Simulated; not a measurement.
# Capture of an electron: V_O(2) in Li₃VO₄

An O vacancy (V_O(2)) in Li₃VO₄ (Pmn2₁), in a supercell of 64 atoms. It takes up an electron and goes from charge +1 to 0, without light: the energy goes into the lattice (r²SCAN curves).

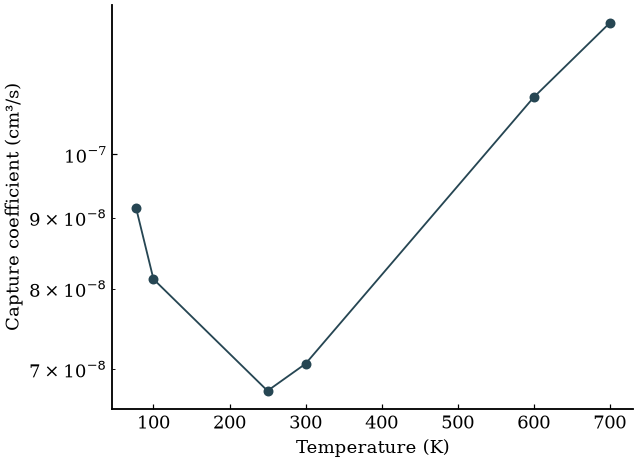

At 300 K the coefficient is 7.1 × 10⁻⁸ cm³/s. With 1 × 10¹⁶ such defects per cm³ a free electron would last about 1.4 × 10⁻⁹ s if nothing else caught it; capture with light isn't counted. From 77 to 700 K it changes by a factor of 1.4. The rate allows for one effective coordinate of the defect and for a long-range polar vibration of the host, which can carry much of it. In r²SCAN each capture sets 1.39 eV free, which goes into vibrations. Such rates depend exponentially on the curves, so errors of a power of ten are common. The host's structure is taken as given; whether Li₃VO₄ has it at room conditions isn't tested.

Values given without a source come from calculations.

Wall times in the study that this comes from, which may hold more runs than are used here, all on 4 threads of Intel Xeon Platinum 8488C (Sapphire Rapids), shared host:

| run | level | formula | atoms | charge | k-mesh | cutoff | runs | wall time |
| --- | --- | --- | --- | --- | --- | --- | --- | --- |
| relaxation of atoms | r2SCAN, spin-polarised | Li24V8O31 | 63 | +1 | 1×1×1 | 500 eV | 1 | 1.9 min |
| relaxation of atoms | r2SCAN | Li24V8O31 | 63 | 0 | 1×1×1 | 500 eV | 1 | 42 s |
| relaxation of atoms | r2SCAN | Li3VO4 | 64 | 0 | 1×1×1 | 500 eV | 1 | 18 s |
| SCF and fields at the nuclei, from a saved state | r2SCAN, spin-polarised | Li24V8O31 | 63 | +1 | 1×1×1 | 500 eV | 1 | 20 s |
| SCF, from a saved state | r2SCAN | Li24V8O31 | 63 | 0 | 1×1×1 | 500 eV | 11 | 3.5 to 11 s each |
| SCF | r2SCAN | Li3VO4 | 64 | 0 | 1×1×1 | 500 eV | 1 | 7.7 s |
| SCF and bands | r2SCAN | Li3VO4 | 16 | 0 | 5×5×6 | 500 eV | 2 | 42 to 49 s each |
| SCF, from a saved state | r2SCAN, spin-polarised | Li24V8O31 | 63 | +1 | 1×1×1 | 500 eV | 9 | 7.6 to 20 s each |
| SCF | r2SCAN | Li24V8O31 | 63 | 0 | 1×1×1 | 820 eV | 1 | 29 s |
| SCF, from a saved state | r2SCAN | Li24V8O31 | 63 | 0 | 1×1×1 | 820 eV | 4 | 20 to 23 s each |
| SCF and states at listed k-points, from a saved state | r2SCAN | Li3VO4 | 16 | 0 | 5×5×6 | 500 eV | 1 | 9.1 s |
| capture-carriers (post-processing) | r2SCAN | Li24V8O31 | 63 | 0 | – | – | 1 | 0.55 s |

Each time is that of one step. Some steps read the files of earlier runs, which need not all be listed here.
